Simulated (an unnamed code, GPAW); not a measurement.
# Energy-loss spectra of Mg3Te2 (model structure) at finite momentum

Aim: the loss function of Mg3Te2 (model structure) against energy and momentum transfer, as electron energy-loss or inelastic X-ray scattering sees it. The cell was made here by substitution or stacking, whether or not such a phase is known. It was built so: All Ni replaced by Mg and Se replaced by Te in the R32 structure of Ni3Se2. The cell is first relaxed with the unnamed code.

Calculated with GPAW 26.7.0; DFT, revPBE, plane-wave PAW (GPAW data sets), scalar-relativistic, RPA, finite momentum transfer.

### 1. The starting structure

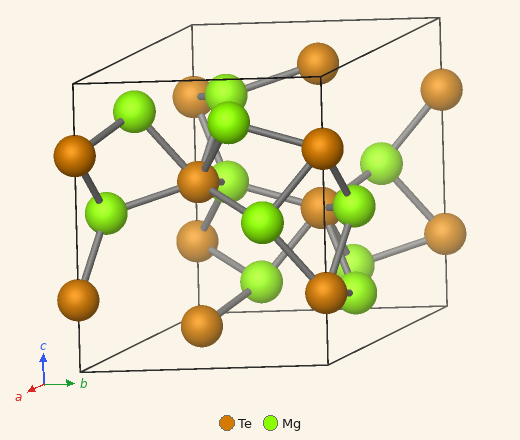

Start, viewed slightly off an axis; tellurium orange, magnesium green. This picture shows the conventional cell, with its axes. Some periodic images of atoms are drawn too.

### 2. Relaxation

The structure was built or cut out here, so it is relaxed before any spectrum is computed.

This step: DFT, revPBE, plane-wave PAW, default files, scalar-relativistic, relaxation (unnamed code).

File input.yaml:

```yaml
crystal:
  lattice:
    - [3.4008450593, 1.9634788104, 2.72965726]
    - [-3.4008450593, 1.9634788104, 2.72965726]
    - [0.0, -3.9269576209, 2.72965726]
  atoms:
    - { symbol: Te, position: [0.75, 0.75, 0.75] }
    - { symbol: Te, position: [0.25, 0.25, 0.25] }
    - { symbol: Mg, position: [0.25, 0.75, 0.5] }
    - { symbol: Mg, position: [0.75, 0.5, 0.25] }
    - { symbol: Mg, position: [0.5, 0.25, 0.75] }
kpoints:
  mp_grid: { grid: [5, 5, 5] }
scf:
  occupations: { method: fermi_dirac, width: 0.05 }
hamiltonian:
  xc: revpbe
output:
  forces: true
  stress: true
relax:
  f_tol: 0.02
  max_steps: 50
  cell: {}
```

Started as:

```sh
> dft run input.yaml --threads 1 --pin off --max-ram 4096MiB --backend cpu --events-out ev --progress --plain --runs-dir out
```

Numbers of over 12 decimals in the logs are rounded to 6 here.

The program printed:

```text
Engine: dft, aarch64-unknown-linux-gnu
Pseudopotentials: kind: paw
Pseudopotential: Te, paw, valence charge 16, recommended cutoff 420 eV (normal), Te.paw
Pseudopotential: Mg, paw, valence charge 10, recommended cutoff 420 eV (normal), Mg.paw
Functional definition: revPBE
  parameter kappa = 1.245
  parameter beta = 0.066725
  exchange = pbe_x(kappa = kappa, mu = beta*pi^2/3)
[...]
cell:  # Å, volume = 163.3778 Å³
    - [3.713903, 2.144223, 3.419333]
    - [-3.713903, 2.144223, 3.419333]
    - [-2.1444366594594676e-17, -4.288446, 3.419333]
  atoms:
    - { symbol: Te, position: [0.728298, 0.728298, 0.728298] }
    - { symbol: Te, position: [0.271702, 0.271702, 0.271702] }
    - { symbol: Mg, position: [0.234685, 0.765315, 0.5] }
    - { symbol: Mg, position: [0.765315, 0.500000, 0.234685] }
    - { symbol: Mg, position: [0.500000, 0.234685, 0.765315] }
[key lines of the parts left out:]
SCF converged after 7 iterations
Free energy (F): -19751.527551 eV
Fermi energy:    6.490913 eV
P = ⅓ Tr σ = 0.0009 GPa (0.009 kbar)
```

Elapsed: 89 s, on 1 thread of Arm Neoverse V2, shared host; peak memory 0.39 GiB.

Relaxation path:

| step | energy less that of the first step (eV) | largest force component (eV/Å) | pressure (GPa) | volume (Å³) |
| --- | --- | --- | --- | --- |
| 1 | 0.0000 | 1.8077 | 21.88 | 109.36 |
| 2 | -1.6604 | 0.3145 | 9.58 | 125.44 |
| 3 | -2.2679 | 0.0792 | 3.85 | 140.86 |
| 4 | -2.4512 | 0.0290 | 0.76 | 154.31 |
| 5 | -2.4617 | 0.0225 | 0.02 | 158.24 |
| 6 | -2.4621 | 0.0115 | -0.03 | 158.41 |
| 7 | -2.4624 | 0.0011 | 0.00 | 158.26 |
| 8* | -2.5043 | 0.0005 | 0.54 | 158.26 |
| 9 | -2.5181 | 0.0330 | 0.25 | 161.12 |
| 10 | -2.5262 | 0.0341 | -0.10 | 163.56 |
| 11 | -2.5274 | 0.0091 | -0.05 | 163.93 |
| 12 | -2.5277 | 0.0016 | 0.00 | 163.38 |
| 13* | -2.5281 | 0.0015 | 0.00 | 163.38 |

Relaxation steps marked * repeat the geometry before them on a plane-wave basis chosen anew for their cell, so energy and pressure can jump there.

The run keeps the 6 symmetry operations that it works with, so distortions that break them were not tested.

| cell as run | before | after | change |
| --- | --- | --- | --- |
| a (Å) | 4.782 | 5.485 | +14.7 % |
| b (Å) | 4.782 | 5.485 | +14.7 % |
| c (Å) | 4.782 | 5.485 | +14.7 % |
| α (°) | 90.65 | 85.24 | -6.0 % |
| β (°) | 90.65 | 85.24 | -6.0 % |
| γ (°) | 90.65 | 85.24 | -6.0 % |
| volume (Å³/atom) | 21.87 | 32.68 | +49.4 % |

The atoms that moved most (Å, as changes of fractional coordinates times the final cell):

| atom | dx | dy | dz | length |
| --- | --- | --- | --- | --- |
| Te2 | 0.000 | 0.000 | 0.223 | 0.223 |
| Te1 | 0.000 | 0.000 | -0.223 | 0.223 |
| Mg4 | 0.057 | 0.099 | 0.000 | 0.114 |
| Mg5 | 0.057 | -0.099 | 0.000 | 0.114 |
| Mg3 | -0.114 | 0.000 | 0.000 | 0.114 |

Final coordinates:

```xyz
5
Lattice="3.7139 2.1442 3.4193 -3.7139 2.1442 3.4193 0.0000 -4.2884 3.4193" Properties=species:S:1:pos:R:3 pbc="T T T"
Te    0.0000    0.0000    7.4709
Te    0.0000    0.0000    2.7871
Mg   -1.9707    0.0000    5.1290
Mg    0.9854    1.7067    5.1290
Mg    0.9854   -1.7067    5.1290
```

The relaxation ends with a largest force component of 0.0015 eV/Å and a pressure of 0.00 GPa.

### 3. Ground state

The self-consistent density comes first; it also tells whether there is a gap, which decides the occupations and the need for a Drude term.

This step: DFT, revPBE, plane-wave PAW (GPAW data sets), scalar-relativistic, ground state (GPAW 26.7.0).

File gs.py:

```python
from ase import Atoms
from ase.dft.bandgap import bandgap
from gpaw import GPAW, PW, FermiDirac

atoms = Atoms(['Te', 'Te', 'Mg', 'Mg', 'Mg'],
              cell=[[3.713902877714, 2.144222826166, 3.419333338083],
                    [-3.713902877714, 2.144222826166, 3.419333338083],
                    [0.000000000000, -4.288445652411, 3.419333338033]],
              scaled_positions=[[0.728297599300, 0.728297599300, 0.728297599300],
                                [0.271702400700, 0.271702400700, 0.271702400700],
                                [0.234684733600, 0.765315266400, 0.500000000000],
                                [0.765315266400, 0.500000000000, 0.234684733600],
                                [0.500000000000, 0.234684733600, 0.765315266400]],
              pbc=[True, True, True])
atoms.calc = GPAW(mode=PW(450), xc='revPBE', kpts={'size': (4, 4, 4), 'gamma': True},
                  occupations=FermiDirac(0.05), maxiter=150, txt='gs.txt')
print('energy (eV)', atoms.get_potential_energy())
print('Fermi level (eV)', atoms.calc.get_fermi_level())
print('valence electrons', atoms.calc.get_number_of_electrons())
print('gap (eV)', bandgap(atoms.calc, output=None)[0])
print('direct gap (eV)', bandgap(atoms.calc, direct=True, output=None)[0])
atoms.calc.write('gs.gpw')
```

Started as:

```sh
> OMP_NUM_THREADS=1 python gs.py
```

The program printed:

```text
__  _  _
 | _ |_)|_||  |
 |__||  | ||/\| - 26.7.0

Versions:
  Python: 3.12.14
  ASE:    3.29.0
  Numpy:  2.5.5
  Scipy:  1.18.1
  Libxc:  7.0.0

Input parameters:
  mode=PW(ecut=450.000000),
  kpts=MonkhorstPack(size=(4, 4, 4), gamma=True),
  maxiter=150,
  occupations=Occupations(name='fermi-dirac', width=0.05, fixmagmom=False),
  xc=XC(name='revPBE')

Diagonalizing LCAO Hamiltonian
Converting LCAO to pw mode

[...]
| band index |      eig [eV] | occ [0-2] |
|          0 |       -73.301 |     2.000 |
|        ... |               |           |
|         15 |        -0.380 |     2.000 |
|         16 |        -0.189 |     2.000 |
[...]
|         28 |         8.220 |     0.000 |
|         29 |         8.220 |     0.000 |

No gap
No difference between direct/indirect transitions

--- standard output ---
energy (eV) -11.583155
Fermi level (eV) 4.269260
valence electrons 42.0
gap (eV) 0.0
direct gap (eV) 0.0
[key lines of the parts left out:]
Converged in 10 steps
Free energy:     -11.597717
dipole moment: (-0.000000, 0.000000, -0.000290)  # |e|*Ang
```

This step gave:

```
energy       : -11.58 eV
Fermi energy : 4.269 eV
electrons    : 42
```

There are states at the Fermi level within the smearing, so the occupations stay smeared.

### 4. Bands for the response

At the fixed density, many empty bands are solved on the mesh of the response, since the spectrum sums over them.

This step: DFT, revPBE, plane-wave PAW (GPAW data sets), scalar-relativistic, bands at fixed density (GPAW 26.7.0).

File nscf.py:

```python
from ase.dft.bandgap import bandgap
from gpaw import GPAW, FermiDirac

calc = GPAW('gs.gpw').fixed_density(kpts={'size': (6, 6, 6), 'gamma': True}, nbands=79, convergence={'bands': 73},
                                    occupations=FermiDirac(0.05), txt='nscf.txt')
print('gap (eV)', bandgap(calc, output=None)[0])
print('direct gap (eV)', bandgap(calc, direct=True, output=None)[0])
print('top band over the Fermi level (eV)', min(calc.get_eigenvalues(kpt=k)[72] for k in range(len(calc.get_ibz_k_points()))) - calc.get_fermi_level())
calc.write('full.gpw', mode='all')
```

Started as:

```sh
> OMP_NUM_THREADS=1 python nscf.py
```

The program printed:

```text
Diagonalizing LCAO Hamiltonian
Converting LCAO to pw mode
convergence criteria:
- Maximum integral of absolute [eigenst]ate change: 4e-08 eV^2 / valence electron
maximum number of iterations: 150

SCF iterations
|iter     |      energy | eigst |  dens |
|iter:   1||             | +3.55 |       |
|iter:   2||             | +2.74 |       |
|iter:   3||             | +2.07 |       |
[...]
|iter:  27||             | -6.69 |       |
|iter:  28||             | -7.15 |       |
|iter:  29||             | -7.51c|       |
SCF steps: 29
  __  _  _
 | _ |_)|_||  |
 |__||  | ||/\| - 26.7.0

Versions:
  Python: 3.12.14
  ASE:    3.29.0
  Numpy:  2.5.5
  Scipy:  1.18.1
  Libxc:  7.0.0

Input parameters:
  mode=PW(ecut=450.000000),
  convergence={'bands': 73},
  gpts=array([27, 27, 27]),
  kpts=MonkhorstPack(size=(6, 6, 6), gamma=True),
  maxiter=150,
  nbands=79,
  occupations=Occupations(name='fermi-dirac', width=0.05, fixmagmom=False),
  parallel={},
  xc=XC(name='revPBE')

--- standard output ---
gap (eV) 0.0
direct gap (eV) 0.0
top band over the Fermi level (eV) 19.996741
```

### 5. Loss at finite momentum

At finite momentum transfer the loss function −Im 1/ε shows plasmons and single-particle transitions.

This step: DFT, revPBE, plane-wave PAW (GPAW data sets), scalar-relativistic, RPA, finite momentum transfer (GPAW 26.7.0).

File eels.py:

```python
import numpy as np
from gpaw.response.df import DielectricFunction

df = DielectricFunction('full.gpw', frequencies={'type': 'nonlinear', 'domega0': 0.03, 'omega2': 8},
                        ecut=30,
                        eta=0.05,
                        nbands=73,
                        txt='df.txt')
for i, q_c in enumerate([[0.1666666667, 0.1666666667, 0.0000000000], [0.3333333333, 0.3333333333, 0.0000000000], [0.5000000000, 0.5000000000, 0.0000000000]]):
    df.get_eels_spectrum(xc='RPA', q_c=np.array(q_c), filename=f'eels_{i}.csv')
```

Started as:

```sh
> OMP_NUM_THREADS=1 python eels.py
```

The program printed:

```text
Using integrator: PointIntegrator
NonLinearFrequencyDescriptor(from 0.000 to 100.485 eV, 541 points)
Nonperiodic BCs:  [False False False]
Using integrator: PointIntegrator
NonLinearFrequencyDescriptor(from 0.000 to 100.485 eV, 541 points)
Nonperiodic BCs:  [False False False]
Using integrator: PointIntegrator

Calculating chi0 body with:
    Ground state adapter containing:
    Number of spins: 1
    Number of kpoints: 216
    Number of irreducible kpoints: 32
    Number of completely occupied states: 20
    Number of partially occupied states: 23

    Linear response parametrization:
    q_c: [0.1666666667, 0.1666666667, 0.0]
    Number of frequency points: 541
    Planewave cutoff: 30.0
    Number of bands: 73
    Number of planewaves: 62
    Broadening (eta): 0.05

Integrating chi0 body.

Symmetries of q_c:
    Direct symmetries (Uq -> q): 1
    Indirect symmetries (TUq -> q): 1
In total 2 allowed symmetries.

126 groups of equivalent kpoints. 41.666667% reduction.

Integral kind: spectral function
```

Read-outs, printed or worked out from the files:

| Quantity | Value |
| --- | --- |
| centre of weight of the strongest loss peak in the window | 12.41 eV |

The momentum lies along (0.00, 0.62, 0.78); shown as far as the bands summed reach, 20 eV; sum at mesh points, not converged in k. The loss function −Im 1/ε(q,E) by energy loss; read off at these points:

| energy loss (eV) | q = 0.26 Å⁻¹ | q = 0.52 Å⁻¹ | q = 0.78 Å⁻¹ |
| --- | --- | --- | --- |
| 0.0 | 0 | 0 | 0 |
| 1.0 | 0.0447 | 0.0616 | 0.0573 |
| 2.0 | 0.137 | 0.112 | 0.0722 |
| 2.7 | 0.343 | 0.141 | 0.0615 |
| 3.0 | 0.145 | 0.118 | 0.0499 |
| 4.0 | 0.146 | 0.110 | 0.0845 |
| 5.0 | 0.168 | 0.134 | 0.0862 |
| 6.0 | 0.244 | 0.204 | 0.175 |
| 7.0 | 0.305 | 0.305 | 0.309 |
| 8.0 | 0.384 | 0.365 | 0.361 |
| 9.0 | 0.586 | 0.548 | 0.441 |
| 10.0 | 1.02 | 0.775 | 0.533 |
| 11.0 | 1.73 | 1.31 | 0.903 |
| 12.0 | 2.24 | 1.61 | 0.907 |
| 12.3 | 2.32 | 1.64 | 0.902 |
| 13.0 | 2.20 | 1.58 | 0.990 |
| 13.7 | 1.80 | 1.69 | 1.15 |
| 14.0 | 1.54 | 1.54 | 1.15 |
| 15.0 | 1.13 | 1.20 | 1.15 |
| 16.0 | 0.932 | 1.17 | 1.38 |
| 16.2 | 0.951 | 1.26 | 1.44 |
| 17.0 | 0.748 | 0.940 | 1.32 |
| 18.0 | 0.597 | 0.808 | 1.10 |
| 19.0 | 0.527 | 0.647 | 0.851 |

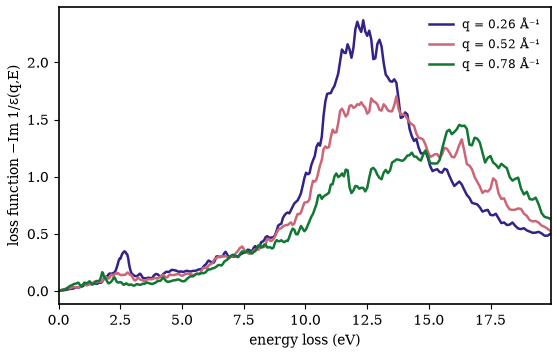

Loss function −Im 1/ε(q,E) against energy loss.

The loss function −Im 1/ε(q,E) (q = 0.26 Å⁻¹) has its highest peak at 12.3 eV.

### 6. Loss with ALDA

The adiabatic LDA kernel adds short-range exchange and correlation to the response; in crystals it binds no excitons.

This step: DFT, revPBE, plane-wave PAW (GPAW data sets), scalar-relativistic, linear-response TDDFT with the ALDA kernel, finite momentum transfer (GPAW 26.7.0).

File eels.py:

```python
import numpy as np
from gpaw.response.df import DielectricFunction

df = DielectricFunction('full.gpw', frequencies={'type': 'nonlinear', 'domega0': 0.03, 'omega2': 8},
                        ecut=30,
                        eta=0.05,
                        nbands=73,
                        txt='df.txt')
for i, q_c in enumerate([[0.0000000000, 0.3333333333, 0.0000000000], [0.0000000000, 0.5000000000, 0.0000000000]]):
    df.get_eels_spectrum(xc='ALDA', q_c=np.array(q_c), filename=f'eels_{i}.csv')
```

Started as:

```sh
> OMP_NUM_THREADS=1 python eels.py
```

The program printed:

```text
Using integrator: PointIntegrator
NonLinearFrequencyDescriptor(from 0.000 to 100.485 eV, 541 points)
Nonperiodic BCs:  [False False False]
Using integrator: PointIntegrator
NonLinearFrequencyDescriptor(from 0.000 to 100.485 eV, 541 points)
Nonperiodic BCs:  [False False False]
Using integrator: PointIntegrator

Calculating chi0 body with:
    Ground state adapter containing:
    Number of spins: 1
    Number of kpoints: 216
    Number of irreducible kpoints: 32
    Number of completely occupied states: 20
    Number of partially occupied states: 23

    Linear response parametrization:
    q_c: [0.0, 0.3333333333, 0.0]
    Number of frequency points: 541
    Planewave cutoff: 30.0
    Number of bands: 73
    Number of planewaves: 65
    Broadening (eta): 0.05

Integrating chi0 body.

Symmetries of q_c:
    Direct symmetries (Uq -> q): 1
    Indirect symmetries (TUq -> q): 1
In total 2 allowed symmetries.

126 groups of equivalent kpoints. 41.666667% reduction.

Integral kind: spectral function
```

Numbers from this step:

```
centre of weight of the strongest loss peak in the window : 12.95 eV
```

The momentum lies along (-0.73, 0.42, 0.53); shown as far as the bands summed reach, 20 eV; sum at mesh points, not converged in k. Loss function −Im 1/ε(q,E) against energy loss; read off at these points:

| energy loss (eV) | q = 0.38 Å⁻¹ | q = 0.58 Å⁻¹ |
| --- | --- | --- |
| 0.0 | 0 | 0 |
| 1.0 | 0.0793 | 0.0530 |
| 2.0 | 0.137 | 0.0961 |
| 3.0 | 0.117 | 0.0936 |
| 4.0 | 0.131 | 0.147 |
| 5.0 | 0.168 | 0.130 |
| 6.0 | 0.240 | 0.250 |
| 7.0 | 0.317 | 0.303 |
| 8.0 | 0.394 | 0.392 |
| 9.0 | 0.553 | 0.544 |
| 10.0 | 0.822 | 0.726 |
| 11.0 | 1.44 | 1.10 |
| 12.0 | 2.07 | 1.59 |
| 12.8 | 2.18 | 1.71 |
| 13.0 | 2.07 | 1.78 |
| 14.0 | 1.84 | 1.76 |
| 15.0 | 1.44 | 1.56 |
| 16.0 | 1.15 | 1.39 |
| 17.0 | 0.845 | 0.967 |
| 18.0 | 0.722 | 0.850 |
| 19.0 | 0.597 | 0.644 |

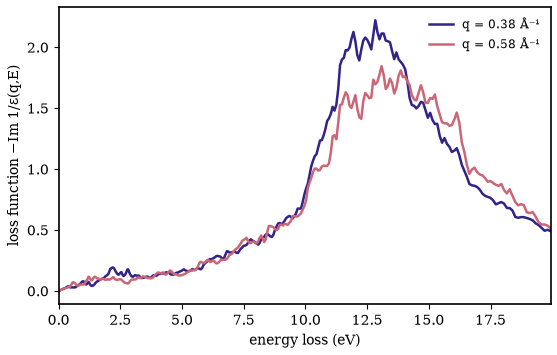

Loss function −Im 1/ε(q,E), plotted against energy loss.

The loss function −Im 1/ε(q,E) (q = 0.38 Å⁻¹) has its highest peak at 12.8 eV.

### 7. Summary of results

```yaml
centre_of_weight_of_the_strongest_loss_peak_in_the_window: 12.4 eV
centre_of_weight_of_the_strongest_loss_peak_in_the_window: 13.0 eV
```

**Reading.** At q = 0.26 Å⁻¹ the loss function has distinct maxima near 2.7 eV, 11.7 eV, 12.3 eV and 13.0 eV. Loss at finite momentum: the centre of weight of the main loss peak, taken over the points above half height, moves from 12.4 eV at q = 0.26 Å⁻¹ to 15.3 eV at 0.78 Å⁻¹. Heights and fine structure depend on the k-mesh and the broadening typed. Spin-orbit coupling is left out although heavy atoms are present. The window ends at 20 eV, and stronger loss can lie above it. 

[Machine, clock and banner lines and Python warnings are left out of the logs.]

[Logs are printed without paths, hosts, clocks, repeated set-up lines and the standing remarks that a program may print on its own settings, such as how far it seeks lower states.]

[Hosts, paths, dates, database ids (printed as entryN), source tags and the programs' standing remarks are cut or masked in the printed files.]
